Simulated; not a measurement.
# Single-point calculation, with input and output: C (part 1 of 2)

System: C (slab, 40 atoms in the cell).
Method: DFT PBE+D3(BJ), scalar-relativistic, plane waves, PAW, PAW set soft_1, no spin polarisation.

The structure derives from an entry of the Crystallography Open Database. Figures and captions count atoms from 1; the log counts them from 0 in places.

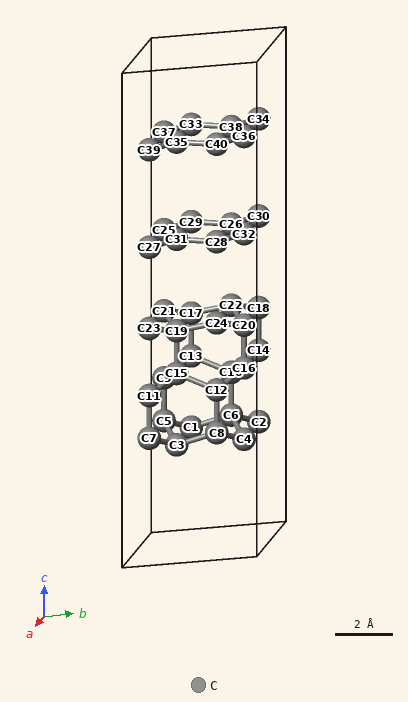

**Figure 1.** The structure (ball-and-stick view of the cell of the calculation, with the vacuum cut short, seen slightly off an axis; atoms are numbered from 1 in the order of the input). Near neighbours in the crystal (not all of them lie inside the picture): C has 3 C at 1.44 to 1.54 Å; C has 4 C at 1.49 to 1.56 Å.

The input
```yaml
crystal:
  lattice:
    - [5.0023994482, 0.0, 0.0]
    - [-2.5011997241, 4.332205002, 0.0]
    - [0.0, 0.0, 29.8015210142]
  atoms:
    - { symbol: C, position: [0.1666666667, 0.3333333333, 0.1342213372] }
    - { symbol: C, position: [0.1666666667, 0.8333333333, 0.1342213372] }
    - { symbol: C, position: [0.6666666667, 0.3333333333, 0.1342213372] }
    - { symbol: C, position: [0.6666666667, 0.8333333333, 0.1342213372] }
    - { symbol: C, position: [0.3333333333, 0.1666666667, 0.1517607978] }
    - { symbol: C, position: [0.3333333333, 0.6666666667, 0.1517607978] }
    - { symbol: C, position: [0.8333333333, 0.1666666667, 0.1517607978] }
    - { symbol: C, position: [0.8333333333, 0.6666666667, 0.1517607978] }
    - { symbol: C, position: [0.3333333333, 0.1666666667, 0.2040722337] }
    - { symbol: C, position: [0.3333333333, 0.6666666667, 0.2040722337] }
    - { symbol: C, position: [0.8333333333, 0.1666666667, 0.2040722337] }
    - { symbol: C, position: [0.8333333333, 0.6666666667, 0.2040722337] }
    - { symbol: C, position: [0.1666666667, 0.3333333333, 0.2216116943] }
    - { symbol: C, position: [0.1666666667, 0.8333333333, 0.2216116943] }
    - { symbol: C, position: [0.6666666667, 0.3333333333, 0.2216116943] }
    - { symbol: C, position: [0.6666666667, 0.8333333333, 0.2216116943] }
    - { symbol: C, position: [0.1666666667, 0.3333333333, 0.2739231302] }
    - { symbol: C, position: [0.1666666667, 0.8333333333, 0.2739231302] }
    - { symbol: C, position: [0.6666666667, 0.3333333333, 0.2739231302] }
    - { symbol: C, position: [0.6666666667, 0.8333333333, 0.2739231302] }
    - { symbol: C, position: [0.3333333333, 0.1666666667, 0.2861916636] }
    - { symbol: C, position: [0.3333333333, 0.6666666667, 0.2861916636] }
    - { symbol: C, position: [0.8333333333, 0.1666666667, 0.2861916636] }
    - { symbol: C, position: [0.8333333333, 0.6666666667, 0.2861916636] }
    - { symbol: C, position: [0.3333333333, 0.1666666667, 0.3856538364] }
    - { symbol: C, position: [0.3333333333, 0.6666666667, 0.3856538364] }
    - { symbol: C, position: [0.8333333333, 0.1666666667, 0.3856538364] }
    - { symbol: C, position: [0.8333333333, 0.6666666667, 0.3856538364] }
    - { symbol: C, position: [0.1666666667, 0.3333333333, 0.3860183235] }
    - { symbol: C, position: [0.1666666667, 0.8333333333, 0.3860183235] }
    - { symbol: C, position: [0.6666666667, 0.3333333333, 0.3860183235] }
    - { symbol: C, position: [0.6666666667, 0.8333333333, 0.3860183235] }
    - { symbol: C, position: [0.1666666667, 0.3333333333, 0.5050458351] }
    - { symbol: C, position: [0.1666666667, 0.8333333333, 0.5050458351] }
    - { symbol: C, position: [0.6666666667, 0.3333333333, 0.5050458351] }
    - { symbol: C, position: [0.6666666667, 0.8333333333, 0.5050458351] }
    - { symbol: C, position: [0.3333333333, 0.1666666667, 0.5050588192] }
    - { symbol: C, position: [0.3333333333, 0.6666666667, 0.5050588192] }
    - { symbol: C, position: [0.8333333333, 0.1666666667, 0.5050588192] }
    - { symbol: C, position: [0.8333333333, 0.6666666667, 0.5050588192] }
basis:
  ecutwfc: 420
kpoints:
  mp_grid: { grid: [6, 6, 1] }
hamiltonian:
  xc: pbe
  pseudopotentials: { kind: paw, paw: { folder: soft_1 } }
  dispersion: d3bj
scf:
  occupations: { method: gaussian, width: 0.05 }
output:
  forces: true
  eigenvalues: true
efield:
  axis: 3
  dipole_correction: true
  ramp_width: 0.04
```

Machine: 2 threads of AMD EPYC (Zen 5), 32 GiB of memory available, shared host.

Run as:
```bash
dft run input.yaml --threads 2 --pin off --max-ram 6144MiB --backend cpu --events-out ev --progress --plain --runs-dir out
```

Log
```
Engine: dft, x86_64-unknown-linux-gnu
Pseudopotentials: kind: paw
Pseudopotential: C, paw, valence charge 4, recommended cutoff 420 eV (normal), [file]
Functional definition: PBE
  parameter kappa = 0.804
  parameter beta = 0.06672455060314922
  exchange = pbe_x(kappa = kappa, mu = beta*pi^2/3)
  correlation = pbe_c(beta = beta)
Crystal: 40 atoms, lattice volume = 645.841 Å³
Basis set: ecut = 420 eV, 12705 PW (Γ), exchange–correlation on 72×72×400 points (8 copies of the dense FFT grid, shifted against one another)
Bands: 120, of which v1, the nominal top of the filled ones, is band 80 counted from 1 (79 counted from 0)
Symmetry: 24 space group operations
Space group: P3m1 (ITA 156), of the structure as read, at distance tolerance 8.6e-5 Å
k-points: 7 of 36 (time reversal used)
Non-local potential: C, projectors of the file, l = 0: 2, l = 1: 2, l = 2: 1
PAW form: soft (Blöchl's): semilocal exchange-correlation on the pseudo side does not see the compensation charge
PAW one-centre angular grid: C, 110 points (default); XC on 64 Gauss nodes
Initial density: superposition of atomic densities (neutral atoms: chi_scale 0, normalization atom)
Initial wavefunctions: pseudopotential atomic-orbital guess
Functional: x = pbe(κ = 0.804, μ = 0.2195149727645171), c = pbe(β = 0.06672455060314922)
SCF iter   1: F=—  HF=-10037.178588 eV  |F-HF|=—  |Δ(HF+E_count)|=         —  Δρ=8.46e-2  dr2=5.25e1  ethr=3.10e-3  p=-0.000 e·Å  D=-3.19e-8 V/Å  ΔV_dip=0.00 eV  dr2_dipole=5.07e0  V_vac-E_F(+/−)=8.19/8.19 eV  ⟨swp⟩=7.7  Hψ=4730  notcnv=0  defer=151
efield: sawtooth ramp at fractional position 0.7996 (placed from the atoms, in the widest stretch of the axis that holds none; the zero of the levels goes with the place), width 0.0400; the density the first Hamiltonian is built on has a dipole p = -0.000 e·Å; the dipole correction subtracts the counter field D = -3.19e-8 V/Å, which shifts the + side's vacuum level by +0.00 eV against the − side's; the planar-averaged density in the ramp window peaks in size at 1.2e-6 e/Å³
preconditioner: auto → LDOS  [metal: Δε(μ)=0.036 eV  Ē_g=15.842 eV  σ=0.050 eV  W_gap=0.39  n_scr=110 (ndim 8)  ℏωp=18.5 eV  f_vac=0.509  D(μ)=2.83/eV (n_scr^D=8)  β→1.0]
SCF iter   2: F=—  HF=-10028.201699 eV  |F-HF|=—  |Δ(HF+E_count)|=    8.98e0  Δρ=4.93e-2  dr2=1.57e2  ethr=3.10e-3  p=0.528 e·Å  D=1.48e-1 V/Å  ΔV_dip=-4.41 eV  dr2_dipole=4.39e1  V_vac-E_F(+/−)=2.06/6.46 eV  ⟨swp⟩=4.0  Hψ=2234  notcnv=0  defer=215  recentre
preconditioner: auto → Resta (q_TF=auto, 2.162 Å⁻¹)  ε∞=2.4  [insulator: Δε(μ)=0.244 eV  Ē_g=15.580 eV  σ=0.050 eV  W_gap=1.00  n_scr=110 (ndim 8)  ℏωp=18.5 eV  f_vac=0.522  D(μ)=0.01/eV (n_scr^D=0)  ε∞_Penn≈2.4  vacuum switching on, ρ_ref=1.8e-2 e/Å³  β→0.5]
SCF iter   3: F=—  HF=-10085.562103 eV  |F-HF|=—  |Δ(HF+E_count)|=    5.74e1  Δρ=9.51e-2  dr2=2.83e3  ethr=3.10e-3  p=-1.392 e·Å  D=-3.90e-1 V/Å  ΔV_dip=11.62 eV  dr2_dipole=2.39e3  V_vac-E_F(+/−)=8.62/-3.00 eV  ⟨swp⟩=18.6  Hψ=5661  notcnv=0  defer=224
SCF iter   4: F=—  HF=-10030.163178 eV  |F-HF|=—  |Δ(HF+E_count)|=    5.54e1  Δρ=4.22e-2  dr2=2.25e2  ethr=3.10e-3  p=1.013 e·Å  D=2.84e-1 V/Å  ΔV_dip=-8.46 eV  dr2_dipole=7.51e1  V_vac-E_F(+/−)=0.90/9.35 eV  ⟨swp⟩=9.3  Hψ=3364  notcnv=0  defer=222
SCF iter   5: F=—  HF=-10022.835657 eV  |F-HF|=—  |Δ(HF+E_count)|=    7.33e0  Δρ=2.19e-2  dr2=1.94e1  ethr=3.10e-3  p=0.759 e·Å  D=2.13e-1 V/Å  ΔV_dip=-6.34 eV  dr2_dipole=2.28e0  V_vac-E_F(+/−)=3.74/10.06 eV  ⟨swp⟩=4.6  Hψ=1937  notcnv=0  defer=227
SCF iter   6: F=—  HF=-10022.605563 eV  |F-HF|=—  |Δ(HF+E_count)|=   2.30e-1  Δρ=1.43e-2  dr2=1.48e1  ethr=3.10e-3  p=0.563 e·Å  D=1.58e-1 V/Å  ΔV_dip=-4.70 eV  dr2_dipole=5.69e0  V_vac-E_F(+/−)=3.82/8.52 eV  ⟨swp⟩=2.0  Hψ=1111  notcnv=0  defer=226
SCF iter   7: F=—  HF=-10022.721893 eV  |F-HF|=—  |Δ(HF+E_count)|=   1.16e-1  Δρ=1.81e-2  dr2=1.76e1  ethr=3.10e-3  p=0.597 e·Å  D=1.67e-1 V/Å  ΔV_dip=-4.98 eV  dr2_dipole=2.89e0  V_vac-E_F(+/−)=4.12/9.09 eV  ⟨swp⟩=2.0  Hψ=691  notcnv=0  defer=219
SCF iter   8: F=—  HF=-10022.654039 eV  |F-HF|=—  |Δ(HF+E_count)|=   6.79e-2  Δρ=1.62e-2  dr2=1.64e1  ethr=3.10e-3  p=0.480 e·Å  D=1.34e-1 V/Å  ΔV_dip=-4.01 eV  dr2_dipole=3.92e0  V_vac-E_F(+/−)=4.35/8.35 eV  ⟨swp⟩=1.0  Hψ=921  notcnv=0  defer=219
SCF iter   9: F=—  HF=-10022.515513 eV  |F-HF|=—  |Δ(HF+E_count)|=   1.39e-1  Δρ=9.05e-3  dr2=5.87e0  ethr=3.10e-3  p=0.331 e·Å  D=9.29e-2 V/Å  ΔV_dip=-2.77 eV  dr2_dipole=1.68e0  V_vac-E_F(+/−)=4.47/7.24 eV  ⟨swp⟩=1.0  Hψ=621  notcnv=0  defer=219
SCF iter  10: F=—  HF=-10022.459884 eV  |F-HF|=—  |Δ(HF+E_count)|=   5.56e-2  Δρ=2.94e-3  dr2=7.14e-1  ethr=3.10e-3  p=0.241 e·Å  D=6.76e-2 V/Å  ΔV_dip=-2.01 eV  dr2_dipole=2.37e-1  V_vac-E_F(+/−)=4.47/6.48 eV  ⟨swp⟩=1.0  Hψ=666  notcnv=0  defer=219
SCF iter  11: F=—  HF=-10022.453461 eV  |F-HF|=—  |Δ(HF+E_count)|=   6.42e-3  Δρ=5.41e-4  dr2=7.97e-3  ethr=4.46e-4  p=0.193 e·Å  D=5.40e-2 V/Å  ΔV_dip=-1.61 eV  dr2_dipole=2.79e-3  V_vac-E_F(+/−)=4.43/6.03 eV  ⟨swp⟩=3.0  Hψ=883  notcnv=0  defer=218
SCF iter  12: F=—  HF=-10022.452736 eV  |F-HF|=—  |Δ(HF+E_count)|=   7.26e-4  Δρ=2.14e-4  dr2=7.09e-4  ethr=4.98e-6  p=0.192 e·Å  D=5.39e-2 V/Å  ΔV_dip=-1.61 eV  dr2_dipole=1.74e-4  V_vac-E_F(+/−)=4.42/6.02 eV  ⟨swp⟩=2.1  Hψ=1078  notcnv=0  defer=218
SCF iter  13: F=—  HF=-10022.453268 eV  |F-HF|=—  |Δ(HF+E_count)|=   5.32e-4  Δρ=5.77e-4  dr2=4.23e-2  ethr=4.43e-7  p=0.189 e·Å  D=5.30e-2 V/Å  ΔV_dip=-1.58 eV  dr2_dipole=2.55e-2  V_vac-E_F(+/−)=4.44/6.02 eV  ⟨swp⟩=2.0  Hψ=1045  notcnv=0  defer=218
SCF iter  14: F=—  HF=-10022.453080 eV  |F-HF|=—  |Δ(HF+E_count)|=   1.88e-4  Δρ=6.61e-4  dr2=4.15e-2  ethr=4.43e-7  p=0.195 e·Å  D=5.47e-2 V/Å  ΔV_dip=-1.63 eV  dr2_dipole=1.83e-2  V_vac-E_F(+/−)=4.40/6.03 eV  ⟨swp⟩=2.9  Hψ=969  notcnv=0  defer=213
SCF iter  15: F=—  HF=-10022.452805 eV  |F-HF|=—  |Δ(HF+E_count)|=   2.75e-4  Δρ=1.87e-4  dr2=2.57e-3  ethr=4.43e-7  p=0.195 e·Å  D=5.45e-2 V/Å  ΔV_dip=-1.62 eV  dr2_dipole=8.98e-5  V_vac-E_F(+/−)=4.40/6.03 eV  ⟨swp⟩=1.9  Hψ=667  notcnv=0  defer=213
SCF iter  16: F=—  HF=-10022.452756 eV  |F-HF|=—  |Δ(HF+E_count)|=   4.89e-5  Δρ=7.40e-5  dr2=4.85e-4  ethr=4.43e-7  p=0.194 e·Å  D=5.44e-2 V/Å  ΔV_dip=-1.62 eV  dr2_dipole=1.06e-4  V_vac-E_F(+/−)=4.41/6.03 eV  ⟨swp⟩=1.0  Hψ=626  notcnv=0  defer=213
SCF iter  17: F=—  HF=-10022.452723 eV  |F-HF|=—  |Δ(HF+E_count)|=   3.23e-5  Δρ=1.99e-5  dr2=2.76e-5  ethr=3.03e-7  p=0.194 e·Å  D=5.43e-2 V/Å  ΔV_dip=-1.62 eV  dr2_dipole=4.65e-7  V_vac-E_F(+/−)=4.41/6.03 eV  ⟨swp⟩=1.0  Hψ=626  notcnv=0  defer=213
SCF iter  18: F=—  HF=-10022.452234 eV  |F-HF|=—  |Δ(HF+E_count)|=   4.89e-4  Δρ=4.86e-6  dr2=9.21e-7  ethr=1.73e-8  p=0.194 e·Å  D=5.43e-2 V/Å  ΔV_dip=-1.62 eV  dr2_dipole=1.80e-7  V_vac-E_F(+/−)=4.41/6.03 eV  ⟨swp⟩=2.0  Hψ=1042  notcnv=0  defer=213
SCF iter  19: F=—  HF=-10022.452235 eV  |F-HF|=—  |Δ(HF+E_count)|=   2.30e-7  Δρ=7.51e-6  dr2=5.92e-6  ethr=5.75e-10  p=0.194 e·Å  D=5.43e-2 V/Å  ΔV_dip=-1.62 eV  dr2_dipole=3.56e-6  V_vac-E_F(+/−)=4.41/6.03 eV  ⟨swp⟩=2.0  Hψ=1077  notcnv=0  defer=213
SCF iter  20: F=—  HF=-10022.452235 eV  |F-HF|=—  |Δ(HF+E_count)|=   6.21e-8  Δρ=1.22e-6  dr2=1.59e-7  ethr=5.75e-10  p=0.194 e·Å  D=5.43e-2 V/Å  ΔV_dip=-1.62 eV  dr2_dipole=9.94e-8  V_vac-E_F(+/−)=4.41/6.03 eV  ⟨swp⟩=1.1  Hψ=629  notcnv=0  defer=213
SCF iter  21: F=-10022.452235 eV  HF=-10022.452235 eV  |F-HF|=1.45e-8  |Δ(HF+E_count)|=   2.46e-9  Δρ=5.38e-7  dr2=1.06e-8  ethr=6.25e-11  p=0.194 e·Å  D=5.43e-2 V/Å  ΔV_dip=-1.62 eV  dr2_dipole=4.89e-9  V_vac-E_F(+/−)=4.41/6.03 eV  ⟨swp⟩=32.3  Hψ=8832  notcnv=0
SCF 1 converged in 21 iterations: F = -10022.452235 eV  dr2 = 1.06e-8
  greatest PAW one-centre occupation: 0.666 electrons in one spin orbital (limit 2), on the C atom at site 23 (counted from 0), in its partial waves of l = 0
```

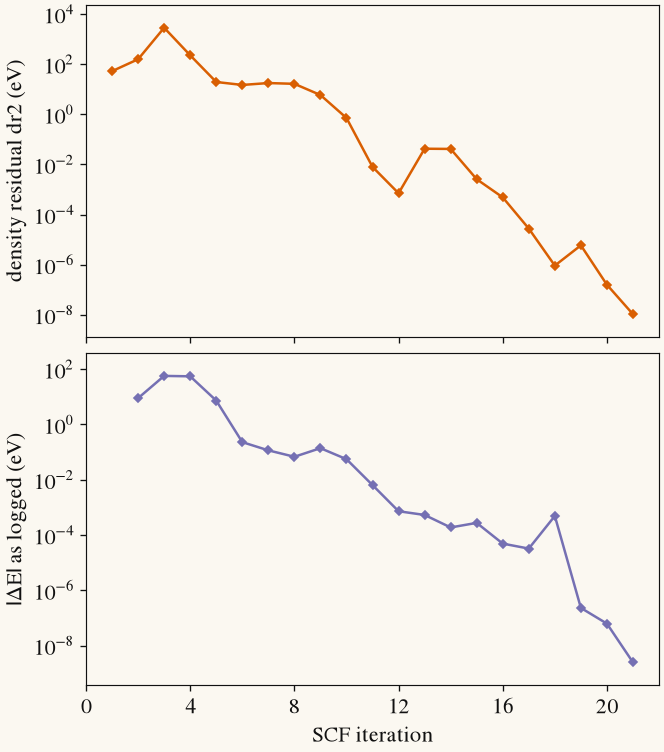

**Figure 2.** Convergence of the self-consistent field: density residual dr2 and size of the energy change against the SCF iteration. The residual falls unevenly and jumps up by a factor of two or more 4 times on the way down.

```
SCF converged after 21 iterations
Free energy (F): -10022.452235 eV
Harris-Foulkes:  -10022.452235 eV  (|F-HF|=1.45e-8)
Internal energy: -10022.444124 eV  (E = F + TS)
E sigma→0 (E₀):  -10022.448179 eV
Entropy (-TS):   -0.008111 eV (-0.203 meV/atom)
Fermi energy:    1.442497 eV
Dipole field:    D = 0.054223 V/Å  (p = 0.193529 e·Å, saw-weighted, corrected)
Work function:   Φ+ = 4.4132 eV   Φ− = 6.0291 eV
Levels:          The Fermi level and band energies are counted from a zero that moves with the ramp; work functions are not
--- Per-component energies (eV) ---
  E_band       = -1213.327488
  E_kinetic    = 3527.443977
  E_local      = -170418.085242  (includes V_loc(G=0)·N_el)
  E_nonlocal   = 931.474783
  E_hartree    = 83682.496693
  E_xc         = -1880.274101
  E_vxc        = -2317.619277  (∫ρ·V_xc dr)
  E_paw        = -3996.694435  (= ΣΔE_a)
  E_vpaw       = -305.234637  (= ΣTr[D̂ρ^β])
  E_aug_tail   = 0.000770  (compensation charges beyond the density's cutoff)
  E_efield     = 0.005247  (sawtooth field / dipole correction)
  E_vefield    = 3.703661  (∫n·V_field dr)
  E_ewald      = 78137.226495
  E_disp       = -6.038309  (pairwise vdW)
  E_smearing   = -0.008111  (= −TS)
  E_closure    = -0.000000  (closes the sum)
  Σ components = -10022.452235   (vs F -10022.452235, Δ=0.00e0)
```

Cost: the PBE+D3(BJ) single point behind this (40 atoms in its input) took 15 s of wall time on 2 threads of AMD EPYC 9R45 (Zen 5). The machine was shared, and the program was a development build.
